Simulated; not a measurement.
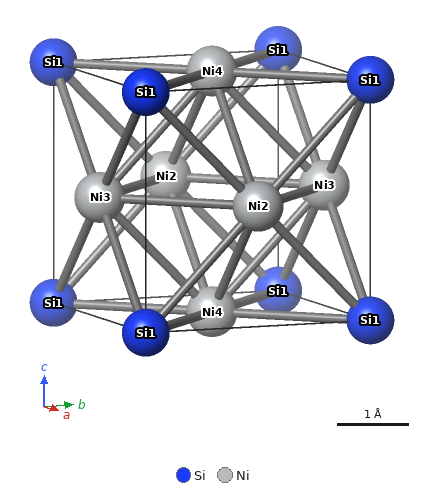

*The starting structure (ball-and-stick view of the cell of the calculation, seen slightly off an axis; atoms are numbered from 1 in the order of the input). An atom can appear more than once, as a periodic image.*

Near neighbours in the periodic cell (some may lie outside the picture): Si has 12 Ni at 2.42 Å; Ni has 8 Ni at 2.42 Å and 4 Si at 2.42 Å.

## Run report: Ni3Si, geometry relaxation

- system: Ni3Si (Pm-3m, 4 atoms in the cell)
- method: DFT PBEsol + D3(BJ), scalar-relativistic, plane waves, PAW, spin-polarised

The structure derives from an entry of the Crystallography Open Database. It belongs to a series of runs on one base structure; here: volume 10.076 Å³/atom. Figures and captions count atoms from 1; the log counts them from 0 in places.

**What the program printed**
```
Engine: dft, aarch64-unknown-linux-gnu
Pseudopotentials: kind: paw
Pseudopotential: Si, paw, valence charge 4, recommended cutoff 420 eV (normal), Si.paw
Pseudopotential: Ni, paw, valence charge 18, recommended cutoff 420 eV (normal), Ni.paw
Functional definition: PBEsol
  exchange = pbesol_x
  correlation = pbesol_c
Crystal: 4 atoms, lattice volume = 40.302 Å³
Basis set: ecut = 420 eV, 751 PW (Γ), exchange–correlation on 48×48×48 points (8 copies of the dense FFT grid, shifted against one another)
Bands: 35, of which v1, the nominal top of the filled ones, is band 29 counted from 1 (28 counted from 0)
Symmetry: 16 space group operations
Space group: P4/mmm (ITA 123), of the structure as read, at distance tolerance 3.4e-5 Å
Magnetic group: BNS 123.339 (UNI 999), of the structure as read, at distance tolerance 3.4e-5 Å
k-points: 75 of 512
Non-local potential: Si, projectors of the file, l = 0: 2, l = 1: 2, l = 2: 2
Non-local potential: Ni, projectors of the file, l = 0: 3, l = 1: 2, l = 2: 3, l = 3: 1
PAW form: soft (Blöchl's): semilocal exchange-correlation on the pseudo side does not see the compensation charge
PAW frozen core: Si, regenerated for the run's functional, and the local potential with it (the file was generated under x = pbe(κ = 0.804, μ = 0.2195149727645171), c = pbe(β = 0.06672455060314922))
PAW frozen core: Ni, regenerated for the run's functional, and the local potential with it (the file was generated under x = pbe(κ = 0.804, μ = 0.2195149727645171), c = pbe(β = 0.06672455060314922))
PAW one-centre angular grid: Si, 110 points (default); XC on 64 Gauss nodes
PAW one-centre angular grid: Ni, 590 points (default); XC on 64 Gauss nodes
Initial density: superposition of atomic densities (chi_scale 0.1, normalization cell)
Starting moments: Σ|m| = 0.15 μB on 3 of 4 sites
Initial wavefunctions: pseudopotential atomic-orbital guess
Functional: x = pbesol(κ = 0.804, μ = 0.12345679012345678), c = pbesol(β = 0.046)
SCF iter   1: F=—  HF=-18036.585110 eV  |F-HF|=—  |Δ(HF+E_count)|=         —  Δρ=5.33e-2 (↑5.32e-2 ↓5.33e-2)  dr2=2.58e0  dr2_m=1.06e-3  M=0.037 μB ∫|m|=0.105 μB  β_m=0.30  ethr=3.10e-3  ⟨swp⟩=5.1  Hψ=17798  notcnv=0
Mixer restart at iter 1: flushing history
preconditioner: auto → Kerker (q_TF=auto, 2.899 Å⁻¹)  [metal: Δε(μ)=0.013 eV  Ē_g=7.319 eV  σ=0.050 eV  W_gap=0.15  n_scr=18 (ndim 8)  ℏωp=34.1 eV  f_vac=0.000  D(μ)=2.93/eV (n_scr^D=26)]
spin=Collinear: Kerker preconditioning applied to the charge; magnetization (m = ρ↑ − ρ↓) channel mixes plain (no charge-response kernel on spin).
SCF iter   2: F=—  HF=-18036.203997 eV  |F-HF|=—  |Δ(HF+E_count)|=   3.81e-1  Δρ=1.81e-2 (↑1.75e-2 ↓1.81e-2)  dr2=3.83e-1  dr2_m=1.36e-3  M=0.028 μB ∫|m|=0.088 μB  β_m=0.29  ethr=3.10e-3  ⟨swp⟩=2.2  Hψ=8976  notcnv=0  defer=181
SCF iter   3: F=—  HF=-18037.566081 eV  |F-HF|=—  |Δ(HF+E_count)|=    1.36e0  Δρ=1.67e-2 (↑1.60e-2 ↓1.67e-2)  dr2=4.09e-1  dr2_m=1.43e-3  M=0.023 μB ∫|m|=0.077 μB  β_m=0.55  ethr=6.60e-4  ⟨swp⟩=2.1  Hψ=6335  notcnv=0  defer=181
SCF iter   4: F=—  HF=-18039.986857 eV  |F-HF|=—  |Δ(HF+E_count)|=    2.42e0  Δρ=2.15e-2 (↑2.05e-2 ↓2.15e-2)  dr2=6.60e-1  dr2_m=9.45e-4  M=0.013 μB ∫|m|=0.046 μB  β_m=0.35  ethr=6.60e-4  ⟨swp⟩=3.1  Hψ=9301  notcnv=0  defer=181
SCF iter   5: F=-18040.266035 eV  HF=-18040.467004 eV  |F-HF|=2.01e-1  |Δ(HF+E_count)|=   4.80e-1  Δρ=1.36e-2 (↑1.36e-2 ↓1.29e-2)  dr2=1.24e-1  dr2_m=3.99e-4  M=0.008 μB ∫|m|=0.027 μB  β_m=0.54  ethr=6.60e-4  ⟨swp⟩=3.6  Hψ=11506  notcnv=0  defer=195
SCF iter   6: F=-18040.386714 eV  HF=-18040.387956 eV  |F-HF|=1.24e-3  |Δ(HF+E_count)|=         —  Δρ=3.95e-3 (↑3.95e-3 ↓3.46e-3)  dr2=1.22e-2  dr2_m=2.30e-4  M=0.002 μB ∫|m|=0.007 μB  β_m=0.54  ethr=2.15e-4  ⟨swp⟩=2.8  Hψ=8993  notcnv=0  defer=196
Mixer restart at iter 6: flushing history
SCF iter   7: F=—  HF=-18040.390784 eV  |F-HF|=—  |Δ(HF+E_count)|=   2.83e-3  Δρ=1.92e-3 (↑1.92e-3 ↓1.63e-3)  dr2=3.95e-3  dr2_m=1.01e-4  M=0.001 μB ∫|m|=0.004 μB  β_m=0.77  ethr=2.10e-5  ⟨swp⟩=2.0  Hψ=7838  notcnv=0  defer=196
SCF iter   8: F=—  HF=-18040.393792 eV  |F-HF|=—  |Δ(HF+E_count)|=   3.01e-3  Δρ=2.98e-3 (↑2.98e-3 ↓2.91e-3)  dr2=8.03e-3  dr2_m=6.07e-7  M=0.000 μB ∫|m|=0.000 μB  β_m=0.61  ethr=6.80e-6  ⟨swp⟩=2.0  Hψ=8468  notcnv=0  defer=196
SCF iter   9: F=—  HF=-18040.391946 eV  |F-HF|=—  |Δ(HF+E_count)|=   1.85e-3  Δρ=4.85e-4 (↑4.85e-4 ↓4.36e-4)  dr2=1.47e-4  dr2_m=1.69e-6  M=-0.000 μB ∫|m|=0.000 μB  β_m=0.74  ethr=6.80e-6  ⟨swp⟩=2.1  Hψ=9012  notcnv=0  defer=196
SCF iter  10: F=—  HF=-18040.392069 eV  |F-HF|=—  |Δ(HF+E_count)|=   1.23e-4  Δρ=4.76e-4 (↑4.76e-4 ↓4.59e-4)  dr2=2.18e-4  dr2_m=1.72e-7  M=0.000 μB ∫|m|=0.000 μB  β_m=0.74  ethr=2.53e-7  ⟨swp⟩=2.1  Hψ=9079  notcnv=0  defer=196
SCF iter  11: F=—  HF=-18040.392046 eV  |F-HF|=—  |Δ(HF+E_count)|=   2.25e-5  Δρ=1.68e-4 (↑1.36e-4 ↓1.68e-4)  dr2=2.85e-5  dr2_m=1.69e-7  M=0.000 μB ∫|m|=0.000 μB  β_m=0.87  ethr=2.53e-7  ⟨swp⟩=2.0  Hψ=7379  notcnv=0  defer=196
SCF iter  12: F=—  HF=-18040.392040 eV  |F-HF|=—  |Δ(HF+E_count)|=   6.53e-6  Δρ=7.43e-5 (↑5.96e-5 ↓7.43e-5)  dr2=5.62e-6  dr2_m=2.84e-8  M=-0.000 μB ∫|m|=0.000 μB  β_m=0.81  ethr=4.91e-8  ⟨swp⟩=2.1  Hψ=7472  notcnv=0  defer=196
SCF iter  13: F=—  HF=-18040.392039 eV  |F-HF|=—  |Δ(HF+E_count)|=   9.16e-7  Δρ=1.38e-5 (↑1.38e-5 ↓1.16e-5)  dr2=1.27e-7  dr2_m=7.51e-9  M=-0.000 μB ∫|m|=0.000 μB  β_m=0.90  ethr=9.68e-9  ⟨swp⟩=2.0  Hψ=6466  notcnv=0  defer=196
SCF iter  14: F=—  HF=-18040.392039 eV  |F-HF|=—  |Δ(HF+E_count)|=   1.67e-7  Δρ=2.01e-5 (↑2.01e-5 ↓1.75e-5)  dr2=4.09e-7  dr2_m=1.07e-9  M=-0.000 μB ∫|m|=0.000 μB  β_m=0.90  ethr=2.20e-10  ⟨swp⟩=2.2  Hψ=8248  notcnv=0  defer=196
SCF iter  15: F=—  HF=-18040.392039 eV  |F-HF|=—  |Δ(HF+E_count)|=   4.50e-9  Δρ=2.58e-6 (↑2.58e-6 ↓2.17e-6)  dr2=9.76e-9  dr2_m=3.35e-11  M=-0.000 μB ∫|m|=0.000 μB  β_m=0.89  ethr=2.20e-10  ⟨swp⟩=2.0  Hψ=7578  notcnv=0  defer=196
SCF iter  16: F=-18040.392039 eV  HF=-18040.392039 eV  |F-HF|=5.23e-9  |Δ(HF+E_count)|=  5.82e-10  Δρ=2.40e-6 (↑2.20e-6 ↓2.40e-6)  dr2=5.63e-9  dr2_m=3.80e-12  M=-0.000 μB ∫|m|=0.000 μB  ethr=1.68e-11  ⟨swp⟩=6.6  Hψ=18881  notcnv=0
at 1 of the mixer's solves, the last at iteration 4, it left a direction of its history that read negative out of its fit and stepped the other way along it
WARN: the starting moments were not kept: the SCF closed with an absolute magnetisation of 1.8e-6 μB, where they sum to 0.15 μB in size (3 sites). That is at most 0.1 of that sum. Measured as dr2_m measures the in/out step, that magnetisation stands 3.1e-12 eV from none, at or under the dr2_threshold of 1.0e-7 eV: it is no larger than a step whose dr2_m would equal this threshold. The system may hold no moment; this SCF shows only that its start led to no more than that. To try another start: raise the starting moments (crystal.atoms[].spin, magnetization.per_species, magnetization.initial_magnetization, or on a non-collinear deck that types none of these the spinor_matrix: blocks that start its atoms; where the total moment is fixed, keep their sum and leave initial_magnetization as it is; typed ones take the place of any that the run laid by itself, positive ones on a crystal's lanthanoids without a Hubbard term where scf.initial_density.shell_occupations: [] is typed) or, if the notice of its spin-set hold's release reads "site moments contracting" or "site moments show no strong build", lengthen the hold (scf.mixing.spin_hold: { on: { confirm: 4 } }). Each may lead to a state that holds a moment. A second SCF, from the converged charge density, with the starting moments and any scf.initial_density.shell_occupations laid on it anew, would have followed, and was not run: the deck does not ask for one (magnetization.retry_lost_moments is false, the default). To let it run, set magnetization.retry_lost_moments: true and run the deck again, where that key's refused combinations let it; where memory then withholds it, that run's warning says so.
SCF 1 converged in 16 iterations: F = -18040.392039 eV  dr2 = 5.63e-9
  greatest PAW one-centre occupation: 1.001 electrons in one spin orbital (limit 2), on the Ni atom at site 1 (counted from 0), in its partial waves of l = 1
relax step   1: F+E_penalty+E_count = -18040.39203895 eV  Δ(F+E_penalty+E_count) = +0.000e0 eV  max|allowed force component| = 3.818e-28 eV/Å  Δτ_max = 0.0000 Å  P = -0.302 GPa  Ω = 40.302 Å³  fix = [volume]  reactions: volume -0.302 GPa  (16 SCF iters, dr2 threshold 1.00e-7 eV, accepted)
Initial density: handed on by an earlier stage of this run
Starting moments: Σ|m| = 0.15 μB on 3 of 4 sites; this step starts from the density that it was given
Initial wavefunctions: pseudopotential atomic-orbital guess (no wavefunctions were taken with the density)
iter 1 solved again at ethr=7.35e-8 eV; its pass at ethr=3.10e-3 eV (dr2=4.27e-5 eV) is discarded
SCF iter   1: F=—  HF=-18040.392033 eV  |F-HF|=—  |Δ(HF+E_count)|=         —  Δρ=7.80e-7 (↑5.82e-7 ↓7.80e-7)  dr2=4.67e-10  dr2_m=6.55e-12  M=-0.000 μB ∫|m|=0.000 μB  β_m=0.65  ethr=7.35e-8  ⟨swp⟩=3.2  Hψ=33698  notcnv=0
eigensolver tolerance schedule: the retry pair's looser diagonalisation over-reported the residual by 91299.25 of it (diagonalisation noise at an unbounded share of the residual, at the tolerance the schedule requests for it); recorded, not acted on — ethr = c·dr2/N_el stays at c = 1.0e-1
preconditioner: auto → Resta (q_TF=auto, 2.899 Å⁻¹)  ε∞=20.1  [insulator: Δε(μ)=0.069 eV  Ē_g=7.813 eV  σ=0.050 eV  W_gap=0.61  n_scr=18 (ndim 8)  ℏωp=34.1 eV  f_vac=0.001  D(μ)=1.71/eV (n_scr^D=18)  ε∞_Penn≈20.1]
spin=Collinear: Resta preconditioning applied to the charge; magnetization (m = ρ↑ − ρ↓) channel mixes plain (no charge-response kernel on spin).
SCF iter   2: F=—  HF=-18040.392039 eV  |F-HF|=—  |Δ(HF+E_count)|=   5.75e-6  Δρ=6.34e-7 (↑5.65e-7 ↓6.34e-7)  dr2=4.14e-10  dr2_m=2.23e-12  M=-0.000 μB ∫|m|=0.000 μB  β_m=0.65  ethr=1.00e-12  ⟨swp⟩=3.7  Hψ=14345  notcnv=0
SCF iter   3: F=-18040.392039 eV  HF=-18040.392039 eV  |F-HF|=1.87e-9  |Δ(HF+E_count)|=  5.82e-11  Δρ=1.30e-6 (↑1.26e-6 ↓1.30e-6)  dr2=1.94e-9  dr2_m=4.11e-13  M=-0.000 μB ∫|m|=0.000 μB  ethr=1.00e-12  ⟨swp⟩=2.8  Hψ=18257  notcnv=0
the starting moments were not kept: the SCF closed with an absolute magnetisation of 6.3e-7 μB, where they sum to 0.15 μB in size (3 sites). That is at most 0.1 of that sum. Measured as dr2_m measures the in/out step, that magnetisation stands 3.6e-13 eV from none, at or under the dr2_threshold of 2.6e-9 eV: it is no larger than a step whose dr2_m would equal this threshold.
SCF 2 converged in 3 iterations: F = -18040.392039 eV  dr2 = 1.94e-9
relax step   2: F+E_penalty+E_count = -18040.39203895 eV  Δ(F+E_penalty+E_count) = -2.874e-9 eV  max|allowed force component| = 3.968e-28 eV/Å  Δτ_max = 0.0000 Å  P = -0.302 GPa  Ω = 40.302 Å³  fix = [volume]  reactions: volume -0.302 GPa  stress off target by 6.15e-6 GPa on what of the cell is left free  SCF on the basis re-selected at this cell (its energy is not comparable with the rows above)  (3 SCF iters)
```

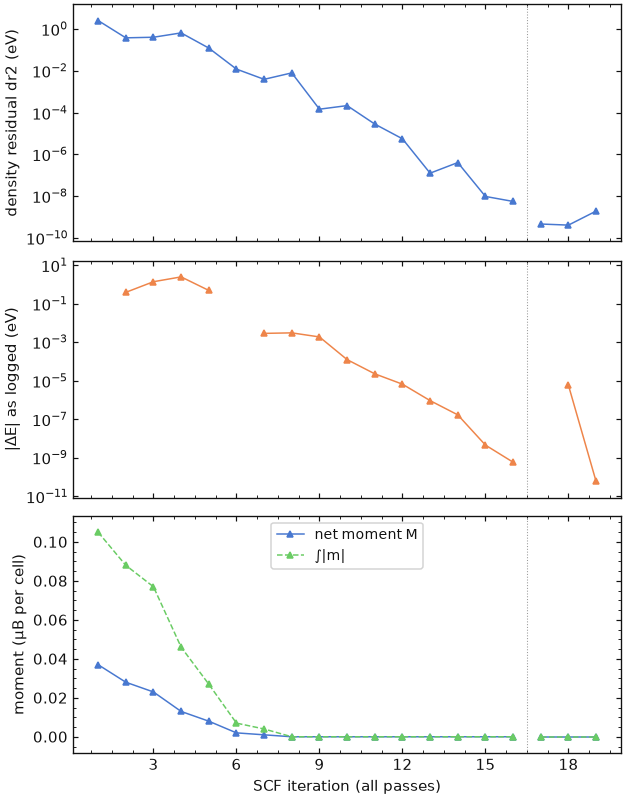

*Convergence of the self-consistent field: density residual dr2, size of the energy change and magnetic moment against the SCF iteration. The dotted lines part the SCF passes of the relaxation: geometry steps, rejected trials and re-solves on a re-selected basis.*

The passes take 16 and 3 iterations. The net moment stays at 0.0 μB per cell, and ∫|m| falls to zero.

```
basis re-selected at this cell: Δ(F+E_penalty+E_count) = -2.874e-9 eV, ΔP = +0.000 GPa vs the last step (what re-selecting the basis moved, of the pressure what is left beyond the Pulay correction that the steps carried, after the strain that the cell walked since its last selection, with what the two solves' SCF thresholds leave and, on support functions, any second-order correction that the steps lacked; it is no measure of the basis error at this ecutwfc). This SCF's stress stands 6.15e-6 GPa from its target on what of the cell is left free (relax.cell.stress_tol is 4.00e-1 GPa) and its largest allowed force component is 3.97e-28 eV/Å (relax.f_tol is 4.00e-2 eV/Å): within both
SCF converged after 3 iterations
Magnetization: -0.0000 μB (29.0000 up, 29.0000 down)
Absolute magnetization: 0.0000 μB (∫|ρ↑−ρ↓|, with the PAW one-centre terms)
Spin contamination: 0.0000 ħ² per cell (⟨S²⟩ above its minimum at these occupations)
Per-site moments (μB) at R_I (Å): [(2.8341337135959674e-8, 1.000044757908097), (-2.1455330551678502e-7, 1.000044757908097), (-2.1455330525018087e-7, 1.000044757908097), (3.490051263161399e-8, 1.000044757908097)]
Free energy (F): -18040.392039 eV
Harris-Foulkes:  -18040.392039 eV  (|F-HF|=1.87e-9)
Internal energy: -18040.389896 eV  (E = F + TS)
E sigma→0 (E₀):  -18040.390968 eV
Entropy (-TS):   -0.002143 eV (-0.536 meV/atom)
Fermi energy:    18.855405 eV
--- Per-component energies (eV) ---
  E_band       = -773.193820
  E_kinetic    = 903.001632
  E_local      = -11314.320777  (includes V_loc(G=0)·N_el)
  E_nonlocal   = 1932.921515
  E_hartree    = 4830.768482
  E_xc         = -314.784128
  E_vxc        = -383.693207  (∫ρ·V_xc dr)
  E_paw        = -5283.502138  (= ΣΔE_a)
  E_vpaw       = -1572.639857  (= ΣTr[D̂ρ^β])
  E_aug_tail   = 0.001387  (compensation charges beyond the density's cutoff)
  E_ewald      = -8793.212809
  E_disp       = -1.886488  (pairwise vdW)
  E_core_change = 0.623427  (= ΣΔE_core)
  E_smearing   = -0.002143  (= −TS)
  E_closure    = 0.000000  (closes the sum)
  Σ components = -18040.392039   (vs F -18040.392039, Δ=0.00e0)
--- Forces (eV/Å), atoms counted from 1 ---
  atom   1  Si    -0.00000000     0.00000000     0.00000000
  atom   2  Ni     0.00000000    -0.00000000     0.00000000
  atom   3  Ni     0.00000000    -0.00000000     0.00000000
  atom   4  Ni     0.00000000     0.00000000     0.00000000
  max |Σ_I F_I| component: 1.04e-27 eV/Å
--- Stress (GPa, compression-positive) ---
       -0.302125       0.000000       0.000000
        0.000000      -0.302125       0.000000
        0.000000       0.000000      -0.302135
  P = ⅓ Tr σ = -0.3021 GPa (-3.021 kbar)
--- Band table (eV; the first three rows and the last of 150) ---
  k-point 0 ↑: bands = ["-84.1674", "-84.1182", "-84.1182", "-44.8042", "-44.8042", "-44.8042", "-44.7269", "-44.7269", "-44.7269", "-44.5368", "-44.5368", "-44.5368", "6.3257", "13.4714", "14.3337", "14.3337", "14.9069", "14.9069", "14.9069", "17.1409", "17.1409", "17.1409", "17.8410", "17.8410", "17.8410", "18.1914", "18.1914", "18.5547", "18.9052", "18.9052", "18.9052", "24.3106", "25.4777", "25.4777", "29.8461"]
  k-point 1 ↑: bands = ["-84.1658", "-84.1199", "-84.1182", "-44.8004", "-44.8004", "-44.7989", "-44.7281", "-44.7281", "-44.7273", "-44.5429", "-44.5394", "-44.5394", "6.5196", "13.4971", "14.0879", "14.4743", "14.8957", "14.8957", "14.9652", "16.8083", "16.8083", "17.0755", "17.3473", "17.9712", "17.9712", "18.1755", "18.1944", "18.4697", "18.9054", "19.2744", "19.2744", "24.5982", "25.4205", "26.1301", "29.1869"]
  k-point 2 ↑: bands = ["-84.1611", "-84.1245", "-84.1182", "-44.7901", "-44.7901", "-44.7852", "-44.7320", "-44.7320", "-44.7282", "-44.5588", "-44.5459", "-44.5459", "7.0830", "12.7906", "14.0477", "14.8464", "14.8464", "14.8594", "15.1237", "16.4791", "16.4791", "16.8377", "16.8998", "17.8164", "17.8164", "17.9397", "18.1396", "18.2818", "18.9059", "20.3120", "20.3120", "24.6562", "25.2640", "27.3968", "27.3990"]
  k-point 74 ↓: bands = ["-84.1344", "-84.1344", "-84.1344", "-44.8320", "-44.8320", "-44.8320", "-44.7565", "-44.6575", "-44.6575", "-44.6575", "-44.4986", "-44.4986", "10.3150", "14.1432", "14.1432", "14.1433", "14.8193", "14.8193", "14.8193", "16.4036", "16.4036", "16.4036", "17.2603", "17.2603", "17.2603", "17.4894", "17.4894", "18.1929", "18.6446", "18.6446", "18.6446", "20.4000", "23.1357", "23.1357", "23.1357"]
--- Relaxed structure (1 steps of the walk, 1 accepted, 1 SCFs on fresh bases) ---
  F+E_penalty+E_count = -18040.39203895 eV   max|allowed force component| = 3.968e-28 eV/Å   (the final SCF, on the basis selected at the relaxed cell)
  cell:  # Å, volume = 40.3025 Å³
    - [3.4285499627, 0.0, 0.0]
    - [0.0, 3.4285499627, 0.0]
    - [0.0, 0.0, 3.4285499627]
  atoms:
    - { symbol: Si, position: [0.0, 0.0, 0.0] }
    - { symbol: Ni, position: [0.0, 0.4999999999999999, 0.4999999999999999] }
    - { symbol: Ni, position: [0.4999999999999999, 0.0, 0.4999999999999999] }
    - { symbol: Ni, position: [0.4999999999999999, 0.4999999999999999, 0.0] }
--- Löwdin populations: 4 sites ---
  site symbol       q [e]    m [muB]
     0     Si      4.3651     0.0000
     1     Ni     17.6415    -0.0000
     2     Ni     17.6415    -0.0000
     3     Ni     17.6415     0.0000
  spilling = 0.012248 (of n_electrons = 58.000000)
```

**File populations.tsv**
```
# site	symbol	l	j	q_up	q_dn
# orbitals = lowdin
# n_electrons = 58.000000
# spilling = 0.012248
0	Si	0_3S	-	0.712462	0.712462
0	Si	1_3P	-	1.470085	1.470085
1	Ni	0_3S	-	0.995607	0.995607
1	Ni	0_4S	-	0.371104	0.371104
1	Ni	1_3P	-	2.997884	2.997884
1	Ni	2_3D	-	4.456159	4.456159
2	Ni	0_3S	-	0.995607	0.995607
2	Ni	0_4S	-	0.371104	0.371104
2	Ni	1_3P	-	2.997884	2.997884
2	Ni	2_3D	-	4.456159	4.456159
3	Ni	0_3S	-	0.995607	0.995607
3	Ni	0_4S	-	0.371105	0.371105
3	Ni	1_3P	-	2.997884	2.997884
3	Ni	2_3D	-	4.456165	4.456165
```

**Trajectory as extended XYZ (Å, eV, eV/Å), 2 frames, from step=1 to step=2**
```
4
Lattice="3.4285 0.0000 0.0000 0.0000 3.4285 0.0000 0.0000 0.0000 3.4285" Properties=species:S:1:pos:R:3:forces:R:3 step=1 energy=-18040.39204 pressure_GPa=-0.30
Si    0.0000    0.0000    0.0000    0.0000   0.0000   0.0000
Ni    0.0000    1.7143    1.7143    0.0000   0.0000   0.0000
Ni    1.7143    0.0000    1.7143    0.0000   0.0000   0.0000
Ni    1.7143    1.7143    0.0000    0.0000   0.0000   0.0000
4
Lattice="3.4285 0.0000 0.0000 0.0000 3.4285 0.0000 0.0000 0.0000 3.4285" Properties=species:S:1:pos:R:3:forces:R:3 step=2 energy=-18040.39204 pressure_GPa=-0.30
Si    0.0000    0.0000    0.0000    0.0000   0.0000   0.0000
Ni    0.0000    1.7143    1.7143    0.0000   0.0000   0.0000
Ni    1.7143    0.0000    1.7143    0.0000   0.0000   0.0000
Ni    1.7143    1.7143    0.0000    0.0000   0.0000   0.0000
```

This output came from the following input.

**Input**
```yaml
crystal:
  lattice:
    - [3.4285499627, 0.0, 0.0]
    - [0.0, 3.4285499627, 0.0]
    - [0.0, 0.0, 3.4285499627]
  atoms:
    - { symbol: Si, position: [0.0, 0.0, 0.0] }
    - { symbol: Ni, position: [0.0, 0.5, 0.5], spin: 0.05 }
    - { symbol: Ni, position: [0.5, 0.0, 0.5], spin: 0.05 }
    - { symbol: Ni, position: [0.5, 0.5, 0.0], spin: -0.05 }
basis:
  ecutwfc: 420
  ecutrho_ratio: 4
kpoints:
  mp_grid: { grid: [8, 8, 8] }
hamiltonian:
  xc: pbesol
  dispersion: d3bj
scf:
  occupations: { method: gaussian, width: 0.05 }
output:
  forces: true
  stress: true
  eigenvalues: true
  populations: true
magnetization:
  spin_polarized: true
relax:
  f_tol: 0.04
  max_steps: 40
  cell: { stress_tol: 0.4, fix: [volume] }
```

Launch command:
```bash
dft run input.yaml --threads 4 --pin off --max-ram 8192MiB --backend cpu --events-out ev --progress --plain --runs-dir out
```

**Summary**

```tsv
quantity	value
outcome	converged
space group (tolerance 0.01 Å)	Pm-3m (221)
electrons treated	58
free energy	−18040.3920 eV
dispersion energy	−1.8865 eV
Fermi energy	18.855 eV
gap on the k-point mesh	none (metallic)
net moment of the cell	0.00 μB
integrated absolute moment	0.00 μB
pressure	−0.30 GPa
final volume	40.30 Å³
largest force (length of the vector) at the end	under 0.001 eV/Å
final cell	a = 3.429 Å, b = 3.429 Å, c = 3.429 Å, α = 90.00°, β = 90.00°, γ = 90.00°
hardware	4 threads of Arm Neoverse N1, 24 GiB of memory available, shared host
wall time	15 s (CPU time 55 s)
peak memory	0.49 GiB
```

The program warns: some starting moments were not kept.
